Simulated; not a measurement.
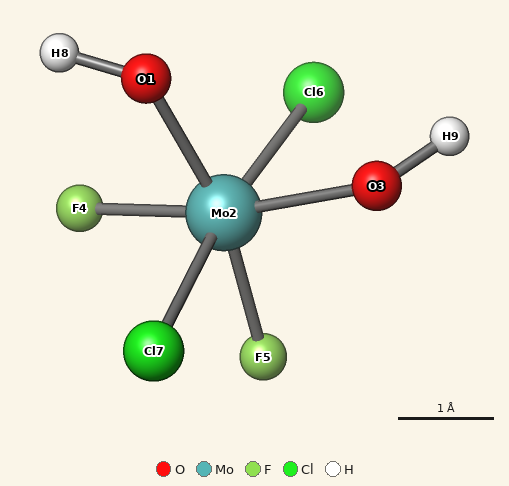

**Figure 1.** The structure as given in the input (ball-and-stick view, seen at a tilt; atoms are numbered from 1 in the order of the input). Sticks mark near contacts. Bond lengths as drawn: Cl–Mo 2.28 to 2.34 Å, F–Mo 1.84 to 1.85 Å, H–O 0.96 Å and Mo–O 1.82 to 1.84 Å.

# Molecular dynamics, with input and output: MoH2Cl2O2F2 (part 1 of 2)

- system: MoH2Cl2O2F2
- method: RKS BLYP/def2-SVP

The geometry comes from this level: PBE0-D4/def2-TZVP. Figures and captions count atoms from 1; the log counts them from 0 in places.

### Input
```yaml
crystal:
  periodic: [false, false, false]
  atoms:
    - {symbol: O, position_ang: [-0.618773, -1.506062, -0.028751]}
    - {symbol: Mo, position_ang: [0.102702, 0.181604, -0.215230]}
    - {symbol: O, position_ang: [1.106967, 0.050362, 1.302725]}
    - {symbol: F, position_ang: [-1.238528, 0.386019, -1.478972]}
    - {symbol: F, position_ang: [0.659964, 1.839887, -0.794088]}
    - {symbol: Cl, position_ang: [-1.410597, 1.261538, 1.201038]}
    - {symbol: Cl, position_ang: [1.745638, -0.622637, -1.576377]}
    - {symbol: H, position_ang: [-1.273050, -1.885718, -0.626033]}
    - {symbol: H, position_ang: [0.925667, 0.294997, 2.215698]}
basis:
  gaussian: {orbitals: def2-SVP}
hamiltonian: {xc: {name: BLYP}}
md: {timestep: 1 fs, n_steps: 30, ensemble: nve, temperature: 1000, initial_velocities: maxwell_boltzmann, seed: 998}
```

Hardware: 4 threads of AMD EPYC 7571, 15 GiB of memory available, shared host.

Launch command:
```bash
dft run in.yaml --threads 4 --pin off --events-out ev --progress --plain --max-ram 11315MiB
```

### Log
```
Functional definition: BLYP
  name "BLYP"
  cite "Becke, Phys. Rev. A 38, 3098 (1988) doi:10.1103/PhysRevA.38.3098"
  cite "Lee, Yang & Parr, Phys. Rev. B 37, 785 (1988) doi:10.1103/PhysRevB.37.785"
  parameter beta = 0.0042
  parameter a = 0.04918
  parameter b = 0.132
  parameter c = 0.2533
  parameter d = 0.349
  exchange = b88_x(beta = beta)
  correlation = lyp_c(a = a, b = b, c = c, d = d)
1391 factors; their error is unknown
mean field evaluation 1: about -36431.6090 eV, gradient 1.0e2 eV
mean field evaluation 2: about -36077.0732 eV, gradient 3.4e2 eV
mean field evaluation 4: about -36445.4171 eV, gradient 5.2e1 eV
mean field evaluation 8: about -36450.3579 eV, gradient 1.9e0 eV
mean field evaluation 16: about -36450.3052 eV, gradient 1.5e-2 eV
mean field -36450.30522815 eV, -1339.5240102304 hartree, gradient 1.3e-5 eV, S^2 0.000000; 0 other end points of the search recorded, 0 dependent functions left out
the calculation of the forces begins
reference -36450.30566007 eV, -1339.5240261031 hartree; 42, 42 occupied and 91, 91 virtual orbitals, 1391 factors
md step     0: t =     0.00 fs  T =  1000.0 K  F+E_penalty+E_count = -36450.30522815 eV  E_kin = 0.904820 eV  conserved = -36449.40040816 eV  (38 SCF iters)
these checks for a lower state are left out or cut short: starts, cluster_reference, orbital_swaps, neighbouring_geometries, increment
1391 factors; their error is unknown
mean field evaluation 32: about -36450.1244 eV, gradient 2.3e-5 eV
mean field -36450.12440348 eV, -1339.5173650462 hartree, gradient 2.3e-5 eV, S^2 0.000000; 0 other end points of the search recorded, 0 dependent functions left out
the calculation of the forces begins
reference -36450.12483566 eV, -1339.5173809284 hartree; 42, 42 occupied and 91, 91 virtual orbitals, 1391 factors
md step     1: t =     1.00 fs  T =   828.7 K  F+E_penalty+E_count = -36450.12440348 eV  E_kin = 0.749846 eV  conserved = -36449.37455729 eV  (34 SCF iters)
[... from here on the SCF iterations and repeated set-up lines of each step are left out, up to the last step ...]
md step     2: t =     2.00 fs  T =   774.8 K  F+E_penalty+E_count = -36450.06185162 eV  E_kin = 0.701049 eV  conserved = -36449.36080223 eV  (35 SCF iters)
md step     3: t =     3.00 fs  T =   957.8 K  F+E_penalty+E_count = -36450.26580468 eV  E_kin = 0.866626 eV  conserved = -36449.39917864 eV  (36 SCF iters)
md step     4: t =     4.00 fs  T =   950.9 K  F+E_penalty+E_count = -36450.24954814 eV  E_kin = 0.860409 eV  conserved = -36449.38913882 eV  (36 SCF iters)
md step     5: t =     5.00 fs  T =   769.5 K  F+E_penalty+E_count = -36450.07036070 eV  E_kin = 0.696254 eV  conserved = -36449.37410672 eV  (37 SCF iters)
md step     6: t =     6.00 fs  T =   636.7 K  F+E_penalty+E_count = -36449.94510607 eV  E_kin = 0.576123 eV  conserved = -36449.36898357 eV  (37 SCF iters)
md step     7: t =     7.00 fs  T =   653.0 K  F+E_penalty+E_count = -36449.96112755 eV  E_kin = 0.590892 eV  conserved = -36449.37023590 eV  (37 SCF iters)
md step     8: t =     8.00 fs  T =   791.8 K  F+E_penalty+E_count = -36450.09565434 eV  E_kin = 0.716401 eV  conserved = -36449.37925317 eV  (37 SCF iters)
md step     9: t =     9.00 fs  T =   889.4 K  F+E_penalty+E_count = -36450.20187205 eV  E_kin = 0.804755 eV  conserved = -36449.39711754 eV  (36 SCF iters)
md step    10: t =    10.00 fs  T =   738.1 K  F+E_penalty+E_count = -36450.05633492 eV  E_kin = 0.667879 eV  conserved = -36449.38845573 eV  (37 SCF iters)
md step    11: t =    11.00 fs  T =   566.8 K  F+E_penalty+E_count = -36449.86520020 eV  E_kin = 0.512879 eV  conserved = -36449.35232130 eV  (36 SCF iters)
md step    12: t =    12.00 fs  T =   712.2 K  F+E_penalty+E_count = -36450.03643961 eV  E_kin = 0.644453 eV  conserved = -36449.39198667 eV  (37 SCF iters)
md step    13: t =    13.00 fs  T =   792.4 K  F+E_penalty+E_count = -36450.11143219 eV  E_kin = 0.716979 eV  conserved = -36449.39445272 eV  (37 SCF iters)
md step    14: t =    14.00 fs  T =   644.4 K  F+E_penalty+E_count = -36449.96070590 eV  E_kin = 0.583111 eV  conserved = -36449.37759480 eV  (37 SCF iters)
md step    15: t =    15.00 fs  T =   479.9 K  F+E_penalty+E_count = -36449.80398010 eV  E_kin = 0.434260 eV  conserved = -36449.36972036 eV  (37 SCF iters)
md step    16: t =    16.00 fs  T =   443.7 K  F+E_penalty+E_count = -36449.77031260 eV  E_kin = 0.401441 eV  conserved = -36449.36887119 eV  (37 SCF iters)
md step    17: t =    17.00 fs  T =   551.1 K  F+E_penalty+E_count = -36449.87367262 eV  E_kin = 0.498665 eV  conserved = -36449.37500762 eV  (37 SCF iters)
md step    18: t =    18.00 fs  T =   683.1 K  F+E_penalty+E_count = -36450.00999262 eV  E_kin = 0.618085 eV  conserved = -36449.39190804 eV  (37 SCF iters)
md step    19: t =    19.00 fs  T =   605.6 K  F+E_penalty+E_count = -36449.94577189 eV  E_kin = 0.547937 eV  conserved = -36449.39783440 eV  (37 SCF iters)
md step    20: t =    20.00 fs  T =   378.7 K  F+E_penalty+E_count = -36449.69804057 eV  E_kin = 0.342684 eV  conserved = -36449.35535648 eV  (40 SCF iters)
md step    21: t =    21.00 fs  T =   453.6 K  F+E_penalty+E_count = -36449.79056175 eV  E_kin = 0.410462 eV  conserved = -36449.38009989 eV  (37 SCF iters)
md step    22: t =    22.00 fs  T =   612.8 K  F+E_penalty+E_count = -36449.95332154 eV  E_kin = 0.554448 eV  conserved = -36449.39887367 eV  (36 SCF iters)
md step    23: t =    23.00 fs  T =   526.0 K  F+E_penalty+E_count = -36449.85787767 eV  E_kin = 0.475974 eV  conserved = -36449.38190350 eV  (37 SCF iters)
md step    24: t =    24.00 fs  T =   357.2 K  F+E_penalty+E_count = -36449.69414879 eV  E_kin = 0.323228 eV  conserved = -36449.37092107 eV  (38 SCF iters)
md step    25: t =    25.00 fs  T =   293.7 K  F+E_penalty+E_count = -36449.63382056 eV  E_kin = 0.265713 eV  conserved = -36449.36810772 eV  (38 SCF iters)
md step    26: t =    26.00 fs  T =   389.2 K  F+E_penalty+E_count = -36449.72424094 eV  E_kin = 0.352188 eV  conserved = -36449.37205262 eV  (38 SCF iters)
md step    27: t =    27.00 fs  T =   561.9 K  F+E_penalty+E_count = -36449.89545653 eV  E_kin = 0.508419 eV  conserved = -36449.38703795 eV  (38 SCF iters)
md step    28: t =    28.00 fs  T =   580.9 K  F+E_penalty+E_count = -36449.92692809 eV  E_kin = 0.525570 eV  conserved = -36449.40135787 eV  (38 SCF iters)
md step    29: t =    29.00 fs  T =   373.3 K  F+E_penalty+E_count = -36449.70295862 eV  E_kin = 0.337801 eV  conserved = -36449.36515806 eV  (38 SCF iters)
these checks for a lower state are left out or cut short: starts, cluster_reference, orbital_swaps, neighbouring_geometries, increment
1391 factors; their error is unknown
mean field -36449.72324466 eV, -1339.5026227315 hartree, gradient 1.8e-5 eV, S^2 0.000000; 0 other end points of the search recorded, 0 dependent functions left out
the calculation of the forces begins
reference -36449.72368693 eV, -1339.5026389847 hartree; 42, 42 occupied and 91, 91 virtual orbitals, 1391 factors
1391 factors; their error is unknown
mean field evaluation 288: about -36449.7232 eV, gradient 3.4e-4 eV
mean field -36449.72324466 eV, -1339.5026227315 hartree, gradient 2.0e-5 eV, S^2 0.000000; 1 other end points of the search recorded, 0 dependent functions left out
the calculation of the forces begins
reference -36449.72368693 eV, -1339.5026389847 hartree; 42, 42 occupied and 91, 91 virtual orbitals, 1391 factors
md step    30: t =    30.00 fs  T =   393.1 K  F+E_penalty+E_count = -36449.72324466 eV  E_kin = 0.355713 eV  conserved = -36449.36753158 eV  (38 SCF iters)
```

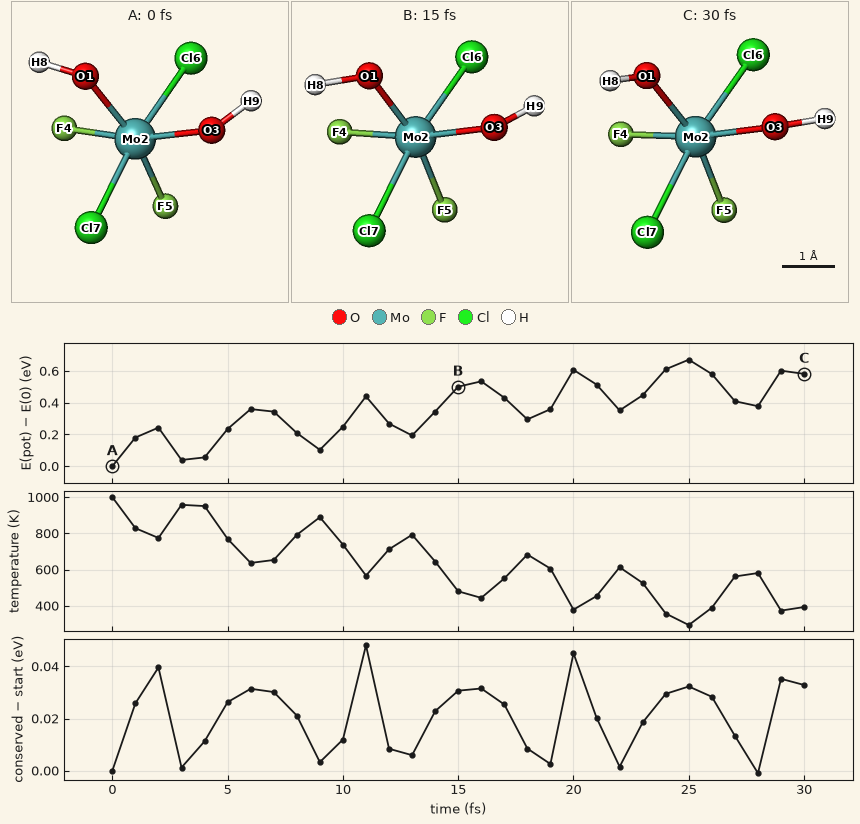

**Figure 2.** Frames of the molecular dynamics (ball-and-stick, seen on its broad side) above the curves, on which the letters mark them. The trajectory kept here has 31 frames over 30 fs. The temperature starts at 1000 K, ranges from 294 to 1000 K and averages 480 K over the second half. The potential energy ends 0.582 eV above its first value. The conserved quantity stays within 0.049 eV. After an unweighted best fit of the last frame on the first, the root-mean-square displacement is 0.30 Å, and H8 has moved furthest (0.61 Å).

```
Total energy: -36449.72368693 eV, -1339.5026389847 hartree
Atom 0 at    -0.513859    -1.660818     0.046166 Å, force    -0.176673     7.007118     2.814752 eV/Å
Atom 1 at     0.041265     0.220290    -0.200881 Å, force     0.470605    -2.187675     0.015363 eV/Å
Atom 2 at     1.121524    -0.014863     1.413215 Å, force    -0.292922     1.075670    -0.749002 eV/Å
Atom 3 at    -1.233112     0.487693    -1.623424 Å, force     0.611473    -0.433546     1.097570 eV/Å
Atom 4 at     0.715943     1.855838    -0.853652 Å, force     0.073497    -0.505311     0.655324 eV/Å
Atom 5 at    -1.443071     1.272827     1.275143 Å, force    -0.182336     0.021891    -0.273949 eV/Å
Atom 6 at     1.823967    -0.695582    -1.668862 Å, force    -0.842534     0.319692     0.642391 eV/Å
Atom 7 at    -0.424699    -2.397105    -0.443204 Å, force     0.572997    -4.819217    -3.399041 eV/Å
Atom 8 at     1.259345     0.566930     2.215830 Å, force    -0.234107    -0.478622    -0.803409 eV/Å
Dipole moment:     0.065269    -0.278530     0.526002 e Å
```

### Trajectory as extended XYZ (Å, eV, eV/Å), 31 frames, from step=0 to step=30
```
9
Properties=species:S:1:pos:R:3:forces:R:3 step=0 time_fs=0.0 energy=-36450.30523 temperature=1000.0
O    -0.6188   -1.5061   -0.0288   -0.0435  -0.9699   0.6449
Mo    0.1027    0.1816   -0.2152   -0.0369   0.2852  -0.2156
O     1.1070    0.0504    1.3027    0.9585  -0.2934   0.4275
F    -1.2385    0.3860   -1.4790   -0.7479   0.0915  -0.8402
F     0.6600    1.8399   -0.7941    0.3773   1.0986  -0.3071
Cl   -1.4106    1.2615    1.2010   -0.6229   0.4055   0.5749
Cl    1.7456   -0.6226   -1.5764    0.7538  -0.4102  -0.6394
H    -1.2731   -1.8857   -0.6260   -0.5586  -0.3870  -0.4589
H     0.9257    0.2950    2.2157   -0.0800   0.1796   0.8139
9
Properties=species:S:1:pos:R:3:forces:R:3 step=1 time_fs=1.0 energy=-36450.12440 temperature=828.7
O    -0.6137   -1.5012   -0.0245    2.6714   0.7529   3.4529
Mo    0.1001    0.1809   -0.2130    0.0791   0.6726  -0.4460
O     1.1076    0.0438    1.3053    0.8053  -0.0906   0.9004
F    -1.2420    0.3921   -1.4885   -0.5722   0.0160  -0.6357
F     0.6614    1.8424   -0.7983    0.3442   0.9259  -0.2389
Cl   -1.4099    1.2606    1.2022   -0.6146   0.4054   0.5666
Cl    1.7485   -0.6248   -1.5797    0.6531  -0.3740  -0.5561
H    -1.1820   -1.8772   -0.6071   -3.4047  -2.3417  -3.3480
H     0.9079    0.3235    2.2161    0.0386   0.0336   0.3048
9
Properties=species:S:1:pos:R:3:forces:R:3 step=2 time_fs=2.0 energy=-36450.06185 temperature=774.8
O    -0.6071   -1.4959   -0.0181    2.8511   1.0612   4.1160
Mo    0.0974    0.1803   -0.2109    0.1825   1.0584  -0.6592
O     1.1087    0.0371    1.3085    0.6049   0.1861   1.4656
F    -1.2458    0.3981   -1.4984   -0.4037  -0.0483  -0.4439
F     0.6629    1.8453   -0.8026    0.3108   0.7561  -0.1745
Cl   -1.4094    1.2599    1.2034   -0.6092   0.4106   0.5614
Cl    1.7516   -0.6270   -1.5832    0.5600  -0.3401  -0.4791
H    -1.1235   -1.8912   -0.6201   -3.6961  -2.8993  -4.0761
H     0.8905    0.3524    2.2195    0.1996  -0.1849  -0.3102
9
Properties=species:S:1:pos:R:3:forces:R:3 step=3 time_fs=3.0 energy=-36450.26581 temperature=957.8
O    -0.5987   -1.4899   -0.0093    0.2832  -1.0028   1.3323
Mo    0.0948    0.1799   -0.2088    0.2776   1.4247  -0.8610
O     1.1101    0.0305    1.3126    0.4272   0.4340   1.8245
F    -1.2497    0.4041   -1.5085   -0.2469  -0.1015  -0.2687
F     0.6647    1.8486   -0.8071    0.2771   0.5953  -0.1145
Cl   -1.4090    1.2592    1.2049   -0.6068   0.4215   0.5592
Cl    1.7549   -0.6294   -1.5868    0.4774  -0.3071  -0.4091
H    -1.1004   -1.9329   -0.6722   -1.2233  -1.0908  -1.3316
H     0.8749    0.3794    2.2198    0.3346  -0.3734  -0.7311
9
Properties=species:S:1:pos:R:3:forces:R:3 step=4 time_fs=4.0 energy=-36450.24955 temperature=950.9
O    -0.5901   -1.4845    0.0004   -1.6712  -3.0230  -1.2998
Mo    0.0922    0.1795   -0.2068    0.3623   1.7463  -1.0544
O     1.1119    0.0243    1.3177    0.3123   0.5747   1.8367
F    -1.2538    0.4101   -1.5187   -0.0950  -0.1525  -0.0988
F     0.6665    1.8523   -0.8116    0.2421   0.4390  -0.0535
Cl   -1.4088    1.2586    1.2064   -0.6019   0.4309   0.5538
Cl    1.7582   -0.6318   -1.5905    0.3972  -0.2726  -0.3393
H    -1.0890   -1.9850   -0.7371    0.6568   0.7134   1.2781
H     0.8626    0.4029    2.2132    0.3976  -0.4563  -0.8229
9
Properties=species:S:1:pos:R:3:forces:R:3 step=5 time_fs=5.0 energy=-36450.07036 temperature=769.5
O    -0.5826   -1.4810    0.0093   -2.4452  -4.1138  -2.6303
Mo    0.0897    0.1793   -0.2050    0.4364   2.0077  -1.2275
O     1.1138    0.0183    1.3240    0.2762   0.5675   1.4838
F    -1.2580    0.4160   -1.5290    0.0561  -0.2059   0.0721
F     0.6685    1.8561   -0.8161    0.2048   0.2820   0.0122
Cl   -1.4087    1.2582    1.2082   -0.5903   0.4332   0.5406
Cl    1.7617   -0.6343   -1.5943    0.3132  -0.2362  -0.2651
H    -1.0713   -2.0303   -0.7897    1.3812   1.6584   2.5856
H     0.8541    0.4221    2.1987    0.3676  -0.3930  -0.5714
9
Properties=species:S:1:pos:R:3:forces:R:3 step=6 time_fs=6.0 energy=-36449.94511 temperature=636.7
O    -0.5765   -1.4799    0.0166   -2.5790  -4.5300  -3.1279
Mo    0.0872    0.1794   -0.2032    0.5020   2.2044  -1.3645
O     1.1159    0.0127    1.3311    0.3143   0.4115   0.8378
F    -1.2621    0.4217   -1.5393    0.2049  -0.2612   0.2429
F     0.6706    1.8601   -0.8206    0.1648   0.1212   0.0829
Cl   -1.4089    1.2579    1.2100   -0.5706   0.4267   0.5185
Cl    1.7653   -0.6368   -1.5982    0.2241  -0.1983  -0.1864
H    -1.0404   -2.0597   -0.8175    1.4909   2.0066   3.0463
H     0.8492    0.4374    2.1787    0.2485  -0.1808  -0.0497
9
Properties=species:S:1:pos:R:3:forces:R:3 step=7 time_fs=7.0 energy=-36449.96113 temperature=653.0
O    -0.5720   -1.4816    0.0219   -2.3667  -4.4689  -3.1080
Mo    0.0847    0.1796   -0.2016    0.5601   2.3372  -1.4565
O     1.1181    0.0074    1.3388    0.3830   0.1740   0.0894
F    -1.2661    0.4274   -1.5494    0.3486  -0.3167   0.4112
F     0.6728    1.8642   -0.8250    0.1225  -0.0434   0.1575
Cl   -1.4091    1.2577    1.2121   -0.5440   0.4123   0.4888
Cl    1.7689   -0.6394   -1.6021    0.1307  -0.1604  -0.1048
H    -0.9952   -2.0700   -0.8162    1.2799   1.9525   2.9693
H     0.8466    0.4511    2.1583    0.0858   0.1134   0.5530
9
Properties=species:S:1:pos:R:3:forces:R:3 step=8 time_fs=8.0 energy=-36450.09565 temperature=791.8
O    -0.5689   -1.4860    0.0255   -1.8269  -3.8440  -2.4574
Mo    0.0823    0.1801   -0.2001    0.6083   2.4065  -1.5041
O     1.1206    0.0021    1.3465    0.3909   0.0123  -0.4584
F    -1.2699    0.4329   -1.5593    0.4848  -0.3704   0.5755
F     0.6750    1.8683   -0.8294    0.0794  -0.2080   0.2340
Cl   -1.4096    1.2576    1.2142   -0.5137   0.3917   0.4531
Cl    1.7725   -0.6421   -1.6061    0.0340  -0.1234  -0.0217
H    -0.9378   -2.0615   -0.7865    0.7680   1.4043   2.2414
H     0.8448    0.4658    2.1431   -0.0248   0.3310   0.9376
```

The run behind this (9 atoms in its input) took 2.1 min (wall time) on 4 threads of AMD EPYC 7571. The machine was shared, so the time is rough. The program was a development build.
